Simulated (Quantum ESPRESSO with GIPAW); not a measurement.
# K2NaYF6: NMR parameters from first principles, part 2 of 2

Wanted: NMR shieldings for each site of K2NaYF6.

Quantum ESPRESSO with GIPAW; PBEsol.

So far. Step 2 (Ground state): It converged in 13 cycles to an estimated accuracy of 4e-12 Ry, on 4 irreducible k-points.

### 3. Magnetic response

Level of this step: DFT, PBEsol, plane-wave PAW (pslibrary 1.0.0 recipes), scalar-relativistic, GIPAW shieldings (Quantum ESPRESSO with GIPAW).

The job finds the current that a weak uniform field induces (applied as a long wave, q_gipaw) and the field that this current makes at each nucleus. On atoms with p or d valence electrons much of the paramagnetic part arises close to the nucleus, where the PAW partial waves rebuild the true states. pawproj makes the reconstruction use the PAW data sets' own projectors.

Contents of nmr.in:

```
&inputgipaw
  job = 'nmr'
  prefix = 'x'
  tmp_dir = './tmp/'
  restart_mode = 'from_scratch'
  verbosity = 'low'
  q_gipaw = 0.01
  spline_ps = .true.
  conv_threshold = 1.0d-11
  use_nmr_macroscopic_shape = .false.
  pawproj(1) = .true.
  pawproj(2) = .true.
  pawproj(3) = .true.
  pawproj(4) = .true.
/
```

On the command line:

```bash
$ mpirun -np 4 gipaw.x -in nmr.in > nmr.out
```

The program printed:

```text
[banner, memory and clock lines left out]
[a note of our patched build left out]

     Parallelizing q-star over 1 images

     IMPORTANT: XC functional enforced from input :
     Exchange-correlation= PBESOL
                           (   1   4  10   8   0   0   0)
     Any further DFT definition will be discarded
     Please, verify this is what you really want

[...]
projs nearly linearly dependent: l=0  n1,n2= 1, 2  s=  0.99281050
[...]
projs nearly linearly dependent: l=0  n1,n2= 1, 2  s=  0.99583929
[...]
alpha_pv=     92.4585 eV

     spline_ps is .false., expect some extrapolation errors

     q-space interpolation up to    90.00 Rydberg

     GIPAW job: nmr
     NMR macroscopic correction: no
[...]
Computing the magnetic susceptibility     isolve=0    ethr=  0.1000E-10
     Starting from scratch
     k-point #    1 of     4      pool #  1    cpu time:       2.4
[...]
End of magnetic susceptibility calculation

     f-sum rule (1st term):
           -72.3850          0.0000          0.0000
             0.0000        -72.3850          0.0000
             0.0000          0.0000        -72.3850

     f-sum rule (2nd term):
            -2.7876         -0.0000         -0.0000
            -0.0000         -2.7876         -0.0000
            -0.0000         -0.0000         -2.7876

     f-sum rule (should be   -75.1691):
           -75.1726          0.0000          0.0000
             0.0000        -75.1726          0.0000
             0.0000          0.0000        -75.1726

[... susceptibilities left out ...]
     Contributions to the NMR chemical shifts: -------------------------------

     Macroscopic shape contribution in ppm:                    0.00
             0.0000          0.0000          0.0000
             0.0000          0.0000          0.0000
             0.0000          0.0000          0.0000

     Core contribution in ppm:

     Atom  1  Y   pos: (  0.000000  0.000000  0.000000)  core sigma:        3553.05
     Atom  2  K   pos: (  0.353553  0.353553  0.353553)  core sigma:        1192.38
     Atom  3  K   pos: (  1.060660  1.060660  1.060660)  core sigma:        1192.38
     Atom  4  Na  pos: (  0.707107  0.707107  0.707107)  core sigma:         376.66
     Atom  5  F   pos: (  0.707107  0.707107  1.071683)  core sigma:         305.83
     Atom  6  F   pos: (  0.707107  1.071683  0.707107)  core sigma:         305.83
     Atom  7  F   pos: (  0.707107  0.342530  0.707107)  core sigma:         305.83
     Atom  8  F   pos: (  1.071683  0.707107  0.707107)  core sigma:         305.83
     Atom  9  F   pos: (  0.707107  0.707107  0.342530)  core sigma:         305.83
     Atom 10  F   pos: (  0.342530  0.707107  0.707107)  core sigma:         305.83

     Bare contribution in ppm:

     Atom  1  Y   pos: (  0.000000  0.000000  0.000000)  bare sigma:          67.51
[...]
Atom  2  K   pos: (  0.353553  0.353553  0.353553)  bare sigma:         128.28
[...]
Atom  3  K   pos: (  1.060660  1.060660  1.060660)  bare sigma:         128.28
[...]
Atom  4  Na  pos: (  0.707107  0.707107  0.707107)  bare sigma:         126.72
[...]
Atom  5  F   pos: (  0.707107  0.707107  1.071683)  bare sigma:          78.46
[...]
Atom  6  F   pos: (  0.707107  1.071683  0.707107)  bare sigma:          78.46
[...]
Atom  7  F   pos: (  0.707107  0.342530  0.707107)  bare sigma:          78.46
[...]
Atom  8  F   pos: (  1.071683  0.707107  0.707107)  bare sigma:          78.46
[...]
Atom  9  F   pos: (  0.707107  0.707107  0.342530)  bare sigma:          78.46
[...]
Atom 10  F   pos: (  0.342530  0.707107  0.707107)  bare sigma:          78.46
[...]
Diamagnetic contribution in ppm:

     Atom  1  Y   pos: (  0.000000  0.000000  0.000000)  dia sigma:         -28.32
[...]
Atom  2  K   pos: (  0.353553  0.353553  0.353553)  dia sigma:          -3.50
[...]
Atom  3  K   pos: (  1.060660  1.060660  1.060660)  dia sigma:          -3.50
[...]
Atom  4  Na  pos: (  0.707107  0.707107  0.707107)  dia sigma:         108.21
[...]
Atom  5  F   pos: (  0.707107  0.707107  1.071683)  dia sigma:          43.01
[...]
Atom  6  F   pos: (  0.707107  1.071683  0.707107)  dia sigma:          43.01
[...]
Atom  7  F   pos: (  0.707107  0.342530  0.707107)  dia sigma:          43.01
[...]
Atom  8  F   pos: (  1.071683  0.707107  0.707107)  dia sigma:          43.01
[...]
Atom  9  F   pos: (  0.707107  0.707107  0.342530)  dia sigma:          43.01
[...]
Atom 10  F   pos: (  0.342530  0.707107  0.707107)  dia sigma:          43.01
[...]
Paramagnetic contribution in ppm:

     Atom  1  Y   pos: (  0.000000  0.000000  0.000000)  para sigma:       -2008.24
[...]
Atom  2  K   pos: (  0.353553  0.353553  0.353553)  para sigma:        -173.79
[...]
Atom  3  K   pos: (  1.060660  1.060660  1.060660)  para sigma:        -173.79
[...]
Atom  4  Na  pos: (  0.707107  0.707107  0.707107)  para sigma:         600.14
[...]
Atom  5  F   pos: (  0.707107  0.707107  1.071683)  para sigma:         115.41
[...]
Atom  6  F   pos: (  0.707107  1.071683  0.707107)  para sigma:         115.41
[...]
Atom  7  F   pos: (  0.707107  0.342530  0.707107)  para sigma:         115.41
[...]
Atom  8  F   pos: (  1.071683  0.707107  0.707107)  para sigma:         115.41
[...]
Atom  9  F   pos: (  0.707107  0.707107  0.342530)  para sigma:         115.41
[...]
Atom 10  F   pos: (  0.342530  0.707107  0.707107)  para sigma:         115.41
[...]
Paramagnetic US occ-occ contribution in ppm:

     Atom  1  Y   pos: (  0.000000  0.000000  0.000000)  para_oo sigma:         -17.44
[...]
Atom  2  K   pos: (  0.353553  0.353553  0.353553)  para_oo sigma:          -0.44
[...]
Atom  3  K   pos: (  1.060660  1.060660  1.060660)  para_oo sigma:          -0.44
[...]
Atom  4  Na  pos: (  0.707107  0.707107  0.707107)  para_oo sigma:          -2.62
[...]
Atom  5  F   pos: (  0.707107  0.707107  1.071683)  para_oo sigma:           0.28
[...]
Atom  6  F   pos: (  0.707107  1.071683  0.707107)  para_oo sigma:           0.28
[...]
Atom  7  F   pos: (  0.707107  0.342530  0.707107)  para_oo sigma:           0.28
[...]
Atom  8  F   pos: (  1.071683  0.707107  0.707107)  para_oo sigma:           0.28
[...]
Atom  9  F   pos: (  0.707107  0.707107  0.342530)  para_oo sigma:           0.28
[...]
Atom 10  F   pos: (  0.342530  0.707107  0.707107)  para_oo sigma:           0.28
[...]
Paramagnetic US L_R Q_R contribution in ppm:

     Atom  1  Y   pos: (  0.000000  0.000000  0.000000)  para_lq sigma:         889.82
[...]
Atom  2  K   pos: (  0.353553  0.353553  0.353553)  para_lq sigma:         105.07
[...]
Atom  3  K   pos: (  1.060660  1.060660  1.060660)  para_lq sigma:         105.07
[...]
Atom  4  Na  pos: (  0.707107  0.707107  0.707107)  para_lq sigma:        -661.87
[...]
Atom  5  F   pos: (  0.707107  0.707107  1.071683)  para_lq sigma:        -313.52
[...]
Atom  6  F   pos: (  0.707107  1.071683  0.707107)  para_lq sigma:        -313.52
[...]
Atom  7  F   pos: (  0.707107  0.342530  0.707107)  para_lq sigma:        -313.52
[...]
Atom  8  F   pos: (  1.071683  0.707107  0.707107)  para_lq sigma:        -313.52
[...]
Atom  9  F   pos: (  0.707107  0.707107  0.342530)  para_lq sigma:        -313.52
[...]
Atom 10  F   pos: (  0.342530  0.707107  0.707107)  para_lq sigma:        -313.52
[...]
Total NMR chemical shifts in ppm: ---------------------------------------
     (adopting the Simpson convention for anisotropy and asymmetry)-----------

     Atom  1  Y   pos: (  0.000000  0.000000  0.000000)  Total sigma:        2456.39
          2456.3872          0.0000          0.0000
             0.0000       2456.3872          0.0000
             0.0000          0.0000       2456.3872

     Y       1    anisotropy:      0.00    eta:    0.0000
[...]
Atom  2  K   pos: (  0.353553  0.353553  0.353553)  Total sigma:        1247.99
          1247.9944          0.0000          0.0000
             0.0000       1247.9944          0.0000
            -0.0000          0.0000       1247.9944

     K       2    anisotropy:     -0.00    eta:    0.0000
[...]
Atom  3  K   pos: (  1.060660  1.060660  1.060660)  Total sigma:        1247.99
[... its tensor is left out ...]
     Atom  4  Na  pos: (  0.707107  0.707107  0.707107)  Total sigma:         547.25
           547.2494          0.0000          0.0000
             0.0000        547.2494          0.0000
             0.0000          0.0000        547.2494

     Na      4    anisotropy:      0.00    eta:    0.0000
[...]
Atom  5  F   pos: (  0.707107  0.707107  1.071683)  Total sigma:         229.47
           158.1035         -0.0000         -0.0000
            -0.0000        158.1035         -0.0000
            -0.0000         -0.0000        372.2100

     F       5    anisotropy:    214.11    eta:    0.0000
[...]
Atom  6  F   pos: (  0.707107  1.071683  0.707107)  Total sigma:         229.47
[... its tensor is left out ...]
     Atom  7  F   pos: (  0.707107  0.342530  0.707107)  Total sigma:         229.47
[... its tensor is left out ...]
     Atom  8  F   pos: (  1.071683  0.707107  0.707107)  Total sigma:         229.47
[... its tensor is left out ...]
     Atom  9  F   pos: (  0.707107  0.707107  0.342530)  Total sigma:         229.47
[... its tensor is left out ...]
     Atom 10  F   pos: (  0.342530  0.707107  0.707107)  Total sigma:         229.47
[... its tensor is left out ...]
```

Run time: 7.3 min. Hardware: 4 MPI ranks of Arm Neoverse V1, shared host; peak memory 0.88 GiB; 29 min of CPU time.

The f-sum rule is met to 0.0035 of 75.2 (0.005 %). Converged shieldings require that this miss be small, but a small miss does not prove them.

From the symmetric part of each tensor, with principal values σ11 ≤ σ22 ≤ σ33: σ_iso is their mean, the span is σ33 − σ11 and the skew 3(σ_iso − σ22)/span. (gipaw.x prints an anisotropy in another convention.)

```csv
site,atom no.,atoms in cell,σ_iso (ppm),span (ppm),skew
Y,1,1,2456.4,0.0,-
K,2,2,1248.0,0.0,-
Na,4,1,547.2,0.0,-
F,5,6,229.5,214.1,1.00
```

The macroscopic shape term is switched off. For a spherical sample the valence susceptibility of this run would add about 7 ppm to every site, a rough estimate, since the susceptibility converges slowly and lacks part of the PAW terms. Differences within the crystal don't depend on it, but shieldings of different compounds can't be compared to better than a few ppm without it.

Y, K and Na sit on cubic site symmetry, where the tensor must be isotropic. An axis of order three or more runs through F, so two principal values coincide and the skew is ±1. In this run the largest span is that of F (site symmetry 4mm), with principal values 158.1, 158.1 and 372.2 ppm.

### 4. From shieldings to shifts

Spectra are read against a reference compound, and shifts rise as shieldings fall. A slope other than one corrects for the functional's tendency to overstate or understate differences of shielding.

To turn shieldings into shifts, lines fitted to measured solids are used. 19F: δ = (90.6 − σ) / 1.258, zero at CFCl3, fitted to 14 measured values, from BaF2, BaLiF3, CdF2, InF3, K3YF6, KF, LiF, MgF2 and NaF and others, with a scatter of 7.1 ppm r.m.s. (CaF2 and ScF3 fall off this line, as semilocal functionals put their cations' empty d or f shells too low, and are left out), on σ without the shape term. Kinds of site that fitted badly were split off after the misses were seen, so the scatter is that of the points kept.

Covalently bonded atoms count as neighbours within 1.18 times the sum of their radii. Otherwise a cation's neighbours lie within 1.2 times its shortest bond (1.3 for large cations, each anion's radius taken off where they differ), and an anion's are the cations that count it.

```csv
site,atom no.,atoms in cell,surroundings,bonds (Å),δ_iso (ppm)
Y,1,1,YF6,2.160,-
K,2,2,KF12,3.153,-
Na,4,1,NaF6,2.299,-
F,5,6,bound to YNaK4,2.16 to 3.15,-110.5
```

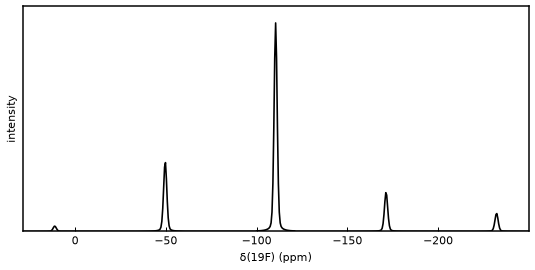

Simulated spectrum: 19F MAS at 40 kHz, 16.4 T (657.3 MHz), lines broadened by 2 ppm; rigid lattice, with dipolar and J couplings left out. Lines over 1.5 % of the strongest (ppm: area): 11.2: 0.03, -49.6: 0.35, -110.5: 1.00, -171.3: 0.20, -232.2: 0.09. Spinning sidebands lie 60.9 ppm apart.

### 5. What the settings change

Each row names what was changed: another mesh tests the sampling of the zone; GIPAW's default projectors test the reconstruction.

Changes of σ_iso (ppm) against the run above (PBEsol, cutoffs 75 and 450 Ry, mesh 3×3×3, 32 min). Times are CPU times of pw.x and gipaw.x together, on 4 MPI ranks of Arm Neoverse V1, shared host; on a shared host they are rough.

```csv
run,CPU time,f-sum miss,Y,K,Na,F
mesh 4×4×4,62 min,0.0025,+0.2,+0.1,+0.1,+0.2
GIPAW's own projectors,33 min,0.0035,+0.9,-0.1,-18.4,-0.8
```

The largest move is -18.4 ppm, on Na, from GIPAW's own projectors.

### 6. Summary of results

| Quantity | Value |
| --- | --- |
| 19F shift | -110.5 ppm |
| 23Na shielding without shape term | 547.2 ppm |
| 89Y shielding without shape term | 2456.4 ppm |
| 39K shielding without shape term | 1248.0 ppm |

In words: 19F has one site (bound to YNaK4), with isotropic shift -110.5 ppm. Going to mesh 4×4×4 changes no isotropic shielding by more than 0.16 ppm, so the main run is converged in that respect. A higher cutoff was not carried through on these files. The scalar-relativistic files are used with non-relativistic response operators, which weighs most on the heavy atoms' own shieldings. This build of gipaw.x prints that it is not audited and that its numbers are no references by themselves. It also reports spline_ps as false although the input sets it; why was not traced.

[Banner, clock, file and message-heading lines were taken out of the pw.x and gipaw.x logs.]

[Logs are printed without paths, hosts, clocks, repeated set-up lines and the standing remarks that a program may print on its own settings, such as how far it seeks lower states.]

[Hosts, paths, dates, database ids (printed as entryN), source tags and the programs' standing remarks are cut or masked in the printed files.]

[Where no reference line passes its bar on scatter, no shift is given, so a measured shift of this compound may stand uncompared.]

[This study's Quantum ESPRESSO runs used a patched development version (8.0dev).]
